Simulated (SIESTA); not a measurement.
# A series of single points on PbO2

System: PbO2 (6 atoms in the cell).
Method: Kohn-Sham DFT of a periodic cell, LDA, PseudoDojo 0.4 standard, converted to PSML, no spin polarisation (SIESTA 5.4.2).

The 7 runs differ only in the geometry, by an even scaling of the cell at fixed fractional positions. The structure derives from a Materials Project entry.

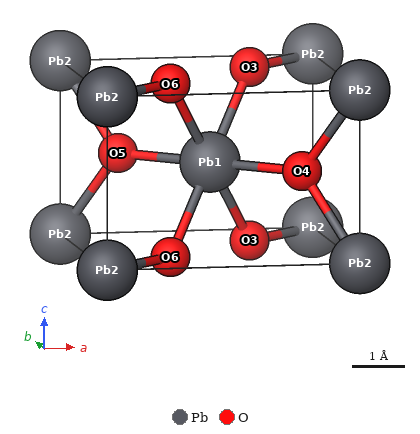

Figure 1. The structure of run 4 (ball-and-stick view of the cell of the calculation, seen slightly off an axis; atoms are numbered from 1 in the order of the input). An atom can appear more than once, as a periodic image.

### Input of run 4
```
SystemName                      PbO2
SystemLabel                     PbO2
NumberOfSpecies                 2
NumberOfAtoms                   6
%block ChemicalSpeciesLabel
  1  82 Pb
  2   8 O
%endblock ChemicalSpeciesLabel

LatticeConstant                 1.0 Ang
%block LatticeVectors
     4.9949598700     0.0000000000     0.0000000000
     0.0000000000     4.9949598700     0.0000000000
     0.0000000000     0.0000000000     3.4090009600
%endblock LatticeVectors
AtomicCoordinatesFormat         Fractional
%block AtomicCoordinatesAndAtomicSpecies
     0.5000000000     0.5000000000     0.5000000000  1  Pb
     0.0000000000     0.0000000000     0.0000000000  1  Pb
     0.6925710400     0.6925710400     0.0000000000  2  O
     0.8074289600     0.1925710400     0.5000000000  2  O
     0.1925710400     0.8074289600     0.5000000000  2  O
     0.3074289600     0.3074289600     0.0000000000  2  O
%endblock AtomicCoordinatesAndAtomicSpecies

%block kgrid.MonkhorstPack
    4   0   0  0.0
    0   4   0  0.0
    0   0   6  0.0
%endblock kgrid.MonkhorstPack
XC.Functional                   LDA
XC.Authors                      PW92
PAO.BasisSize                   DZP
PAO.EnergyShift                 0.003 Ry
Mesh.Cutoff                     800 Ry
OccupationFunction              FD
ElectronicTemperature           0.05 eV
MaxSCFIterations                120
SCF.MustConverge                false
SCF.Mixer.Method                Pulay
SCF.Mixer.Weight                0.25
SCF.Mixer.History               8
SCF.DM.Tolerance                5.0e-05
SCF.H.Tolerance                 1.0e-03 eV
WriteForces                     true
Charge.Mulliken                 end
%block PAO.Basis
  Pb 4
  n=6 0 2
    6.142 0.000
  n=6 1 2
    8.773 0.000
  n=5 2 2
    4.164 0.000
  n=6 2 1
    8.773
%endblock PAO.Basis
```

Command:
```bash
siesta < PbO2.fdf > PbO2.out 2>&1
```

Lattice vectors (Å) and fractional positions of run 4:
```
   4.994960    0.000000    0.000000
   0.000000    4.994960    0.000000
   0.000000    0.000000    3.409001
Pb  0.500000  0.500000  0.500000
Pb  0.000000  0.000000  0.000000
O   0.692571  0.692571  0.000000
O   0.807429  0.192571  0.500000
O   0.192571  0.807429  0.500000
O   0.307429  0.307429  0.000000
```

Run 6 differs from it as follows:
```diff
-     4.9949598700     0.0000000000     0.0000000000
-     0.0000000000     4.9949598700     0.0000000000
-     0.0000000000     0.0000000000     3.4090009600
+     5.0606905640     0.0000000000     0.0000000000
+     0.0000000000     5.0606905640     0.0000000000
+     0.0000000000     0.0000000000     3.4538613803
```

### Results, with one run withheld

```csv
run,volume per atom (Å³),"free energy per atom, from the lowest run given (meV)",pressure (GPa),gap on the mesh (eV)
1,13.325,34.61,12.47,0.19
2,13.609,16.35,8.28,0.18
3,13.892,5.08,4.57,0.17
4,14.176,0.00,1.25,0.17
5,14.459,0.39,−1.63,0.16
6,14.743,?,?,?
7,15.026,15.04,−6.41,0.15
```

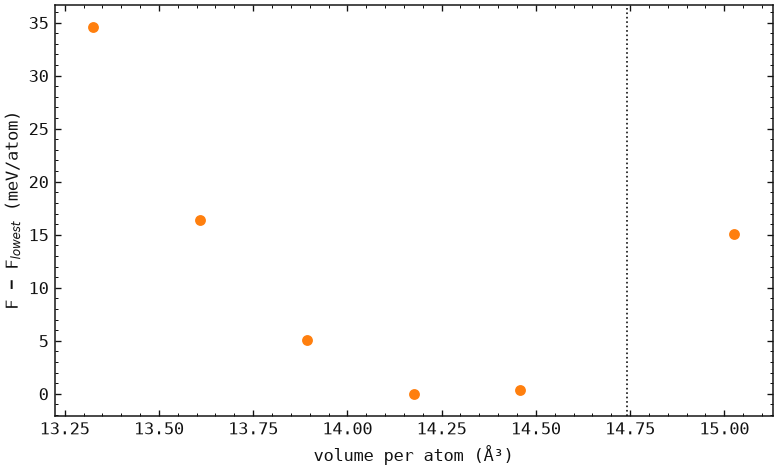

Figure 2. Free energy per atom of the runs given; the dotted line marks run 6.

What should run 6 give?

A cubic polynomial in V^(−2/3) (the Birch–Murnaghan form), fitted to the 6 runs given, misses them by at most 0.02 meV per atom. With x = V^(−2/3) − 0.17164 Å⁻², it reads F = 1.3378 + 1935.9 x + 5.2408e+05 x² + 1.8637e+06 x³ (meV per atom). At run 6 it gives 5.59 meV per atom, and the run itself gives 5.59. The slope of the fit gives a pressure −dF/dV of −4.20 GPa there, and the run prints −4.19 GPa. The fit has its minimum at 14.295 Å³ per atom, where V d²F/dV² gives 147 GPa. Cell shape and fractional positions are held, so this is the stiffness under even scaling; the relaxed bulk modulus wasn't computed. The gap on the mesh goes, without turning, from 0.19 eV in run 1 to 0.15 eV in run 7; run 6 has 0.16 eV. These are gaps of this functional on this mesh, which can miss the band edges; they aren't the measured gap.

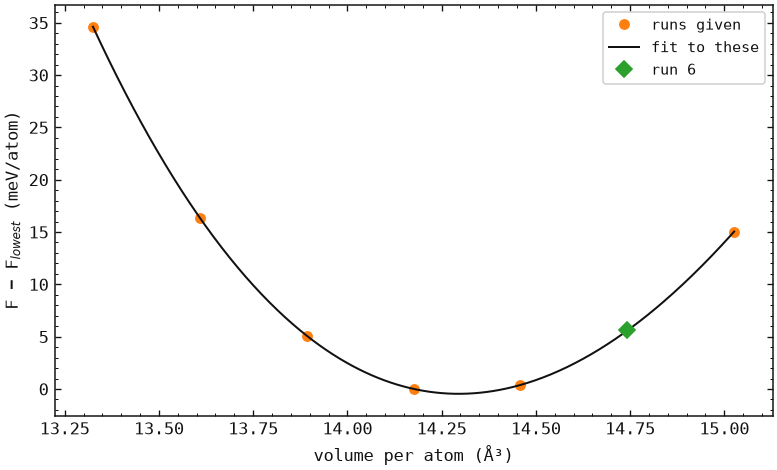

Figure 3. The fit and the withheld run.

### Some lines of the output (run 6)
```
[...]
outcell: Cell volume (Ang**3)        :     88.4554
stepf: Fermi-Dirac step function
siesta: Etot    =     -5606.207407
siesta: FreeEng =     -5606.208433
        iscf     Eharris(eV)        E_KS(eV)     FreeEng(eV)     dDmax    Ef(eV) dHmax(eV)
siesta: E_KS(eV) =            -5614.7896
siesta: E_KS - E_eggbox =     -5614.7896
siesta: Etot    =     -5614.789647
siesta: FreeEng =     -5614.792726
siesta:         Fermi =      -7.289888
siesta: Cell volume =         88.455424 Ang**3
    Orbital volume contribution        =           4.160331 eV
```

Notes: Points of doubt noted for this run: mulliken charges of long orbitals. Spin–orbit coupling is left out, which matters for Pb. With a small basis of atomic orbitals these values can differ much from converged plane-wave results.

Cost: 7 timed runs behind this (LDA single point; inputs of 6 atoms) took 95 s to 1.9 min of wall time each (median 1.7 min), on one thread of Arm Neoverse V2. Launch command of the longest: `siesta PbO2.fdf > PbO2.out 2>&1`. The hosts were shared with other jobs, which can slow a run.
